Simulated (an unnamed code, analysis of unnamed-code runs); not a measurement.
# V_Si-V_C (Si site 2) axial in SiC (P6_3mc), charge −1, part 2 of 2

Wanted: the geometry of V_Si-V_C (Si site 2) axial at charge −1 in SiC (P6_3mc), and the states that it brings. We take a cell of 96 host atoms with 1 Si and 1 C taken out.

unnamed code; plane-wave PAW DFT, PBE; relaxation and single points of a defect supercell at fixed charge in a uniform background.

So far: Set-up; Geometry, PBE.

### Step 2. Geometry, PBE (continued)

Level of this step: plane-wave PAW DFT, PBE; relaxation of all atoms of a defect supercell at fixed charge in a uniform background (unnamed code).

The steps of the relaxation:

| step | energy less that of the first step (eV) | largest force component (eV/Å) |
| --- | --- | --- |
| 1 | 0.0000 | 2.7851 |
| 2 | -2.3986 | 1.3857 |
| 3 | -3.3384 | 0.1904 |
| 4 | -3.3525 | 0.0488 |
| 5 | -3.3537 | 0.0246 |
| 6 | -3.3539 | 0.0078 |

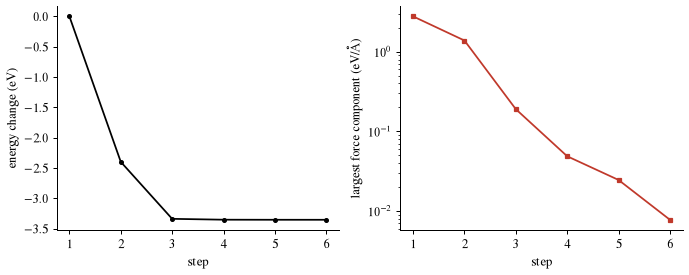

Energy and largest force along the relaxation.

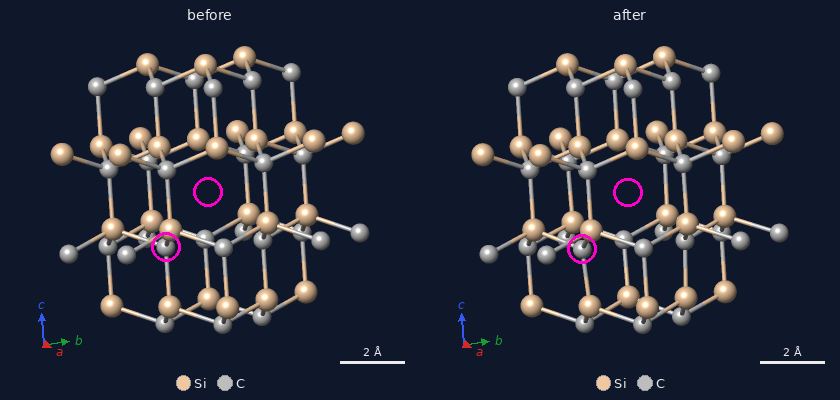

Before and after: the atoms that start within 5 Å of the centre. C65, which moves most, is ringed if it is among them. A ring with no atom in it marks the empty centre.

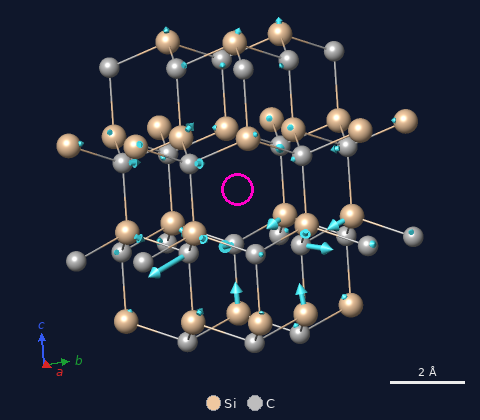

Displacements in the relaxation from the typed sites near the centre, exaggerated, the mean shift taken out; the longest in the cell stands for 0.15 Å. A ring marks the centre wherever it is empty.

The atoms that moved most (Å, from the sites as typed, ahead of the random displacement, the mean shift of all atoms taken out):

| atom | dx | dy | dz | length |
| --- | --- | --- | --- | --- |
| C65 | 0.120 | -0.068 | -0.052 | 0.148 |
| C89 | 0.022 | 0.096 | -0.014 | 0.100 |
| C87 | -0.072 | -0.066 | -0.012 | 0.098 |
| Si73 | 0.008 | 0.001 | 0.070 | 0.070 |
| Si75 | 0.003 | -0.008 | 0.068 | 0.068 |
| Si80 | 0.045 | -0.040 | -0.024 | 0.065 |
| Si79 | 0.057 | -0.019 | -0.024 | 0.065 |
| Si9 | 0.001 | 0.033 | -0.025 | 0.042 |

The largest force component ends at 0.0078 eV/Å, within the tolerance of 0.01 eV/Å. The energy fell by 3.35 eV, counted from the randomly displaced start.

The atoms nearest to the centre after the run:

| atom | distance (Å) |
| --- | --- |
| Si59 | 2.378 |
| Si83 | 2.388 |
| Si81 | 2.390 |
| C89 | 2.469 |
| C87 | 2.471 |
| C65 | 2.526 |
| Si80 | 3.190 |
| Si79 | 3.193 |
| C72 | 3.200 |
| C70 | 3.202 |
| C94 | 3.210 |
| Si57 | 3.212 |
| C93 | 3.214 |
| Si55 | 3.214 |
| Si31 | 3.215 |
| Si9 | 3.219 |

### Step 3. Single point on the relaxed structure

This run also reports how far each state near the gap is spread, and the spin density at the nuclei.

qm1_M1.point/input.yaml reads:

```yaml
crystal:
  checkpoint: "../qm1_M1.relax_smeared.run"
  host: checkpoint
total_charge: -1
basis:
  ecutwfc: 420
  xc_grid: 2
hamiltonian:
  xc: pbe
kpoints:
  mp_grid: { grid: [1, 1, 1] }
magnetization:
  spin_polarized: true
  initial_magnetization: 1
  spin_locking: { lock_magnetization: hard }
scf:
  occupations: { method: fermi_dirac, width: 0.01 }
  max_iter: 60
output:
  forces: true
  eigenvalues: true
  charged_corrections:
    epsilon: [7.02, 7.02, 7.32]
    static_epsilon: [10.34, 10.34, 11.03]
    defect_position: [0.666667, 0.5, 0.843928]
  eigenstates: { localisation: true }
  populations: true
  efg: {}
  band_densities: [{ bands: [v1, v1] }, { bands: [c1, c1] }]
  write_density: true
  write_potential: true
  volumetric_format: npy
checkpoint:
  read: "../qm1_M1.relax_smeared.run"
  write: "../qm1_M1.point.run"
  compress: false
  write_wavefunctions: false
  write_every: 100000
```

On the command line:

```sh
> dft run input.yaml --threads 4 --pin off --max-ram 14131MiB --backend cpu --events-out ev --progress --plain --runs-dir out
```

Numbers of over 12 decimals in the logs are rounded to 6 here.

The program printed:

```text
[...]
crystal.checkpoint: the structure is that of <dir>, a `relax` run, at its step 6: its result, under pbe at a charge of -1 e; 94 atoms read, 0 with a starting moment; crystal.structure_sha256 for this input is
[...]
Crystal: 94 atoms, lattice volume = 1007.781 Å³
Basis set: ecut = 420 eV, 19671 PW (Γ), exchange–correlation on 144×144×144 points (8 copies of the dense FFT grid, shifted against one another)
Bands: 283, of which v1, the nominal top of the filled ones, is band 189 counted from 1 (188 counted from 0)
Symmetry: 1 space group operations
[...]
k-points: 1
[...]
Stability of the state it starts from, as read at its close in the collinear treatment: not read negative (Ritz values of 1 − χ₀K, real part plus size of imaginary part, from 0.74 to 1.2, by its mixing steps under no symmetry); [...]
Starting moments: Σ|m| = 1 μB on 94 of 94 sites; this step starts from the density that it was given
[...]
SCF iter   1: F=—  HF=-41678.239184 eV  |F-HF|=—  |Δ(HF+E_count)|=         —  Δρ=1.73e-7 (↑4.09e-8 ↓1.73e-7)  dr2=6.93e-10  dr2_m=7.81e-11  M=1.000 μB ∫|m|=1.169 μB  β_m=0.30  ethr=1.00e-12  ⟨swp⟩=3.0  Hψ=1324  notcnv=0
[...]
SCF iter   2: F=-41678.239184 eV  HF=-41678.239184 eV  |F-HF|=7.28e-11  |Δ(HF+E_count)|=  1.46e-11  Δρ=4.82e-8 (↑4.82e-8 ↓3.07e-8)  dr2=8.75e-11  dr2_m=1.91e-12  M=1.000 μB ∫|m|=1.169 μB  ethr=1.00e-12  ⟨swp⟩=6.0  Hψ=2052  notcnv=0
SCF 1 converged in 2 iterations: F = -41678.239184 eV  dr2 = 8.75e-11
[...]
SCF converged after 2 iterations
[...]
Magnetization: 1.0000 μB (189.0000 up, 188.0000 down)
Absolute magnetization: 1.1713 μB (∫|ρ↑−ρ↓|, with the PAW one-centre terms)
[...]
Per-site moments (μB) at R_I (Å): [(-4.490905661155268e-5, 0.781221), (-0.000103997, 0.780604), (4.766423721213994e-5, 0.779181), [... 91 left out ...]
Free energy (F): -41678.239184 eV
[...]
Internal energy: -41678.238744 eV  (E = F + TS)
E sigma→0 (E₀):  -41678.238964 eV
Entropy (-TS):   -0.000440 eV (-0.005 meV/atom)
Fermi energy:    10.371103 (↑ 10.588167, ↓ 10.371103) eV
[...]
--- Forces (eV/Å), atoms counted from 1 ---
  atom   1  Si     0.00159980    -0.00110893     0.00079685
  atom   2  Si    -0.00116844     0.00000751     0.00003181
  [... 56 atoms left out ...]
  atom  59  Si     0.00625090    -0.00324491     0.00157314
  [... 5 atoms left out ...]
  atom  65  C     -0.00102398    -0.00027089     0.00122930
  [... 4 atoms left out ...]
  atom  70  C     -0.00252911     0.00443992    -0.00083450
  [... 1 atom left out ...]
  atom  72  C     -0.00321642    -0.00011583     0.00046687
  [... 6 atoms left out ...]
  atom  79  Si    -0.00123088     0.00151115     0.00086177
  atom  80  Si    -0.00099266     0.00167214     0.00006628
  atom  81  Si     0.00060465     0.00142010     0.00102151
  [... 1 atom left out ...]
  atom  83  Si     0.00023395    -0.00776860    -0.00231699
  [... 3 atoms left out ...]
  atom  87  C     -0.00008979     0.00011559     0.00124393
  [... 1 atom left out ...]
  atom  89  C      0.00054232    -0.00109987     0.00051255
  [... 5 atoms left out ...]
  max |Σ_I F_I| component: 2.17e-6 eV/Å
--- PAW observables at the nuclei: V_zz in 10²¹ V/m², potentials from the cell's mean, atoms counted from 1 ---
  [... 116 lines on atoms farther from the defect left out ...]
  atom  59  Si V_zz =    +5.566254   η = 0.0230   by run symmetry: allowed
            electrostatic potential = -1360.852079 V   contact ρ = 12809.587467 e/Å³   contact ρ_s (e/Å³): all electrons +0.083439, valence +0.083343
  [... 10 lines on atoms farther from the defect left out ...]
  atom  65  C  V_zz =    +2.099964   η = 0.0417   by run symmetry: allowed
[...]
atom  70  C  V_zz =    +0.844892   η = 0.3634   by run symmetry: allowed
[...]
atom  72  C  V_zz =    +0.842267   η = 0.3673   by run symmetry: allowed
[...]
atom  79  Si V_zz =    -3.273306   η = 0.2672   by run symmetry: allowed
[...]
atom  80  Si V_zz =    -3.245343   η = 0.2676   by run symmetry: allowed
[...]
atom  81  Si V_zz =    +5.715159   η = 0.1519   by run symmetry: allowed
[...]
atom  83  Si V_zz =    +5.742460   η = 0.1469   by run symmetry: allowed
[...]
atom  87  C  V_zz =    -0.531952   η = 0.3017   by run symmetry: allowed
[...]
atom  89  C  V_zz =    -0.495191   η = 0.3841   by run symmetry: allowed
[...]
F Makov-Payne    = n/a  (the rows are of the electrons' constant alone; dft place-levels tells what screens the charge)
[...]
--- Band table (eV) ---
[...]
--- Löwdin populations: 94 sites ---
  site symbol       q [e]    m [muB]
     0     Si      2.9488    -0.0004
     1     Si      2.9477    -0.0004
  [... 56 atoms left out ...]
    58     Si      3.1692     0.0142
  [... 5 atoms left out ...]
    64      C      4.8526     0.5495
  [... 4 atoms left out ...]
    69      C      4.9578     0.0040
  [... 1 atom left out ...]
    71      C      4.9579     0.0040
  [... 6 atoms left out ...]
    78     Si      2.9461     0.0020
    79     Si      2.9461     0.0019
    80     Si      3.1666    -0.0106
  [... 1 atom left out ...]
    82     Si      3.1657    -0.0097
  [... 3 atoms left out ...]
    86      C      5.0022     0.1243
  [... 1 atom left out ...]
    88      C      4.9985     0.1363
  [... 5 atoms left out ...]
  spilling = 0.010088 (of n_electrons = 377.000000)
--- Band densities, each state counted as filled ---
  window                                       electrons  max residual (eV)  cut levels
  bands: [v1, v1]                    1.000000 + 1.000000             7.0e-7           0
  bands: [c1, c1]                    1.000000 + 1.000000             2.2e-6           0
```

Run time: 22 s. Hardware: 4 threads of Arm Neoverse V2, shared host; peak memory 1.7 GiB.

States next to the filling edge at the first k-point, on the run's own zero (eigenstates.tsv). The participation number counts the atoms that a state is spread over, of 94; bands count from 0.

| spin | band | energy (eV) | occupation | participation | largest share on | share |
| --- | --- | --- | --- | --- | --- | --- |
| down | 182 | 8.440 | 1.00 | 44.8 | C88 | 0.06 |
| down | 183 | 8.892 | 1.00 | 53.6 | C92 | 0.04 |
| down | 184 | 8.897 | 1.00 | 53.4 | C91 | 0.05 |
| down | 185 | 8.956 | 1.00 | 71.3 | C88 | 0.02 |
| down | 186 | 9.229 | 1.00 | 11.9 | C87 | 0.17 |
| down | 187 | 10.314 | 1.00 | 6.7 | C87 | 0.27 |
| down | 188 | 10.428 | 0.00 | 6.1 | C65 | 0.38 |
| down | 189 | 11.035 | 0.00 | 22.2 | Si81 | 0.12 |
| down | 190 | 11.110 | 0.00 | 28.9 | Si59 | 0.11 |
| down | 191 | 11.289 | 0.00 | 66.0 | Si54 | 0.03 |
| down | 192 | 11.414 | 0.00 | 33.8 | Si81 | 0.10 |
| up | 183 | 8.795 | 1.00 | 17.1 | C65 | 0.22 |
| up | 184 | 8.877 | 1.00 | 52.6 | C67 | 0.04 |
| up | 185 | 8.903 | 1.00 | 50.1 | C87 | 0.05 |
| up | 186 | 8.971 | 1.00 | 59.7 | C87 | 0.04 |
| up | 187 | 9.825 | 1.00 | 8.9 | C65 | 0.23 |
| up | 188 | 10.139 | 1.00 | 6.4 | C87 | 0.28 |
| up | 189 | 11.037 | 0.00 | 21.4 | Si81 | 0.13 |
| up | 190 | 11.090 | 0.00 | 23.7 | Si59 | 0.14 |
| up | 191 | 11.287 | 0.00 | 66.2 | Si54 | 0.03 |
| up | 192 | 11.413 | 0.00 | 32.4 | Si83 | 0.11 |
| up | 193 | 11.414 | 0.00 | 29.1 | Si59 | 0.14 |

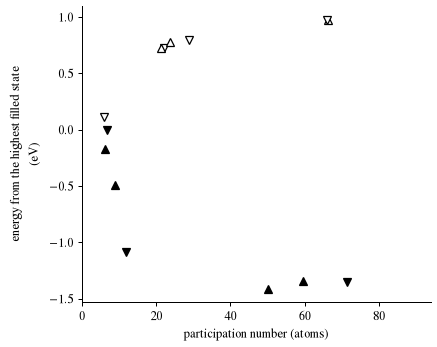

States next to the filling edge at the first k-point: energy against spread. Filled marks are occupied, open marks empty; triangles up and down are the spins.

Under PBE at the zone centre alone, the highest filled state is spin down, spread over 7 of 94 atoms, and the lowest empty one, 0.11 eV above it, is spin down, spread over 6 of 94 atoms.

Löwdin populations of the atoms near the centre, and their excess over far atoms of the same element, which can also hold differences between inequivalent host sites (the log counts sites from 0):

| atom | distance from the centre (Å) | electrons | excess |
| --- | --- | --- | --- |
| Si59 | 2.38 | 3.169 | 0.212 |
| Si83 | 2.39 | 3.166 | 0.209 |
| Si81 | 2.39 | 3.167 | 0.210 |
| C89 | 2.47 | 4.998 | 0.018 |
| C87 | 2.47 | 5.002 | 0.022 |
| C65 | 2.53 | 4.853 | -0.128 |
| Si80 | 3.19 | 2.946 | -0.011 |
| Si79 | 3.19 | 2.946 | -0.011 |

The largest moments in the atoms' spheres: C65 0.29, C89 0.07, C87 0.06, C64 0.02, C66 0.02, C68 0.02 μB.

Isotropic hyperfine couplings from the contact spin densities (Fermi contact term with core polarisation, no dipolar part), the largest:

| atom | isotope | distance from the centre (Å) | contact spin density (e/Å³) | A (MHz) |
| --- | --- | --- | --- | --- |
| C65 | 13C | 2.53 | 0.656 | 109.2 |
| C89 | 13C | 2.47 | 0.197 | 32.9 |
| C87 | 13C | 2.47 | 0.180 | 29.9 |
| Si50 | 29Si | 3.89 | -0.147 | 19.3 |
| Si57 | 29Si | 3.21 | -0.125 | 16.5 |
| Si55 | 29Si | 3.21 | -0.124 | 16.3 |
| Si81 | 29Si | 2.39 | -0.0912 | 12.0 |
| Si83 | 29Si | 2.39 | -0.0851 | 11.2 |
| Si59 | 29Si | 2.38 | 0.0834 | -11.0 |
| C66 | 13C | 4.98 | 0.0474 | 7.9 |

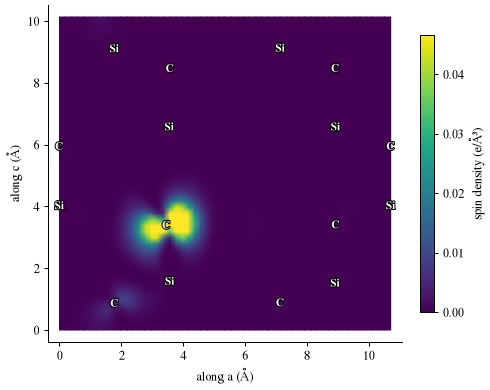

Spin density in the ac plane at fractional y = 0.500, through the centre, with atoms of Si and C within 0.45 Å of it.

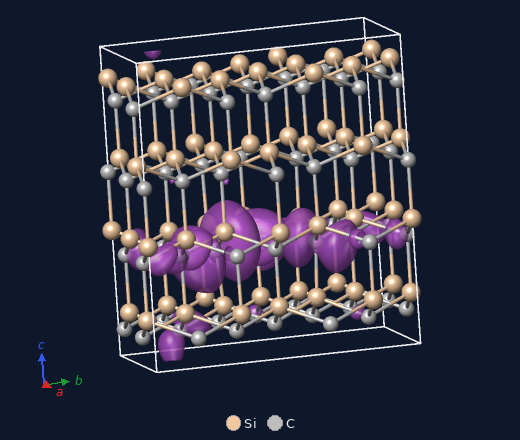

Surface of spin density = 0.0072 e/Å³, which holds about 70 % of the integral of its size.

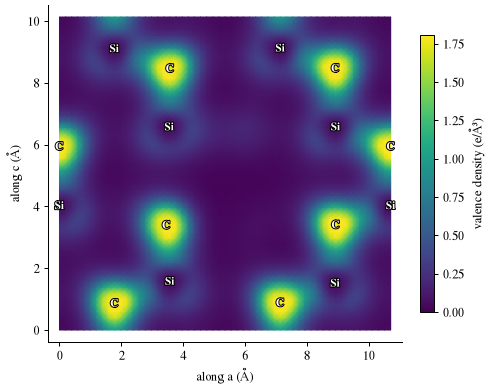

Valence density in the ac plane at fractional y = 0.500, through the centre, with atoms of Si and C within 0.45 Å of it. It is the smooth field of the valence electrons, not physical close to the nuclei.

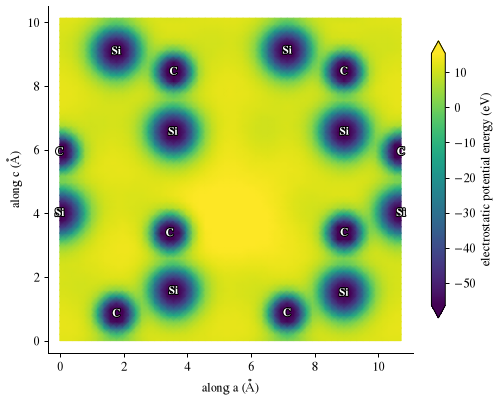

Electrostatic potential energy in the ac plane at fractional y = 0.500, through the centre, with atoms of Si and C within 0.45 Å of it. With pseudopotentials it is smooth inside the atoms' cores, unlike the true potential.

From the caveats of place-levels on the PBE run of this state at the zone centre alone, each cut to its opening words:

- charge −1 (1 μB): it parts from the run at its places by a charge that spreads by about 2.5 Å along one vector (1.6 Å or more is wide), by its potential at epsilon [7.02, 7.02, [...]
- charge −1 (1 μB): its only k-point is the zone centre, where a defect's energies can be off by tenths of an eV or more
- charge −1 (1 μB): the far atoms show a dipole or second moment of the defect's charge, for which the correction takes or leaves out 0.173 eV: further moments aren't read, and [...]

### Step 4. What came out

```json
{
  "charge": "−1",
  "total moment": "1.00 μB, locked in the input",
  "energy gained in the first finished relaxation of this state as set up": "3.35 eV, from the randomly displaced start",
  "largest displacement from the ideal sites": "0.15 Å",
  "atoms nearest to the centre": "Si 2.38, Si 2.39, Si 2.39, C 2.47, C 2.47, C 2.53 Å",
  "correction by place-levels, image charge and alignment (PBE)": "0.68 eV",
  "highest filled state at the first k-point": "spin down, spread over 7 of 94 atoms",
  "lowest empty state at the first k-point": "0.11 eV above it, spin down, spread over 6 of 94 atoms",
  "largest contact hyperfine coupling": "109 MHz (13C, C65)"
}
```

In words: At charge −1 the cell relaxes by 3.35 eV from its start (a figure that depends in part on that start) in its first finished relaxation; after the last one (PBE) atoms stand up to 0.15 Å from the ideal sites; at the first k-point the highest filled state is spread over 7 of 94 atoms and the lowest empty one lies 0.11 eV above it. place-levels (PBE) holds charge −1 at 1 μB, and puts (0/−1) at 1.56 eV above the valence top, with a gap of 2.22 eV. The energy fell by 3.354 eV from the randomly displaced start; against the sites as typed, C65 ends farthest off, by 0.15 Å, once the mean shift is taken out. Against a neutral run at the same places, place-levels reads the difference in charge as wide (2.52 Å where it is widest against the cell, wide from 1.61 Å); the carrier so read can be that of either run. What this leaves open: sampling at the zone centre alone can move energies of charged and open-shell states by tenths of an eV or more in cells of this size; PBE makes the gap too small and tends to spread out bound carriers.

[Logs are printed without paths, hosts, clocks, repeated set-up lines and the standing remarks that a program may print on its own settings, such as how far it seeks lower states.]

[Hosts, paths, dates, database ids (printed as entryN), source tags and the programs' standing remarks are cut or masked in the printed files.]

[A defect's name tells the site on which it was built; relaxed atoms can leave that site.]

[For some hosts the program warned that the k-mesh of the response run may be too coarse for force constants and the static dielectric constant; such warnings are not shown here.]
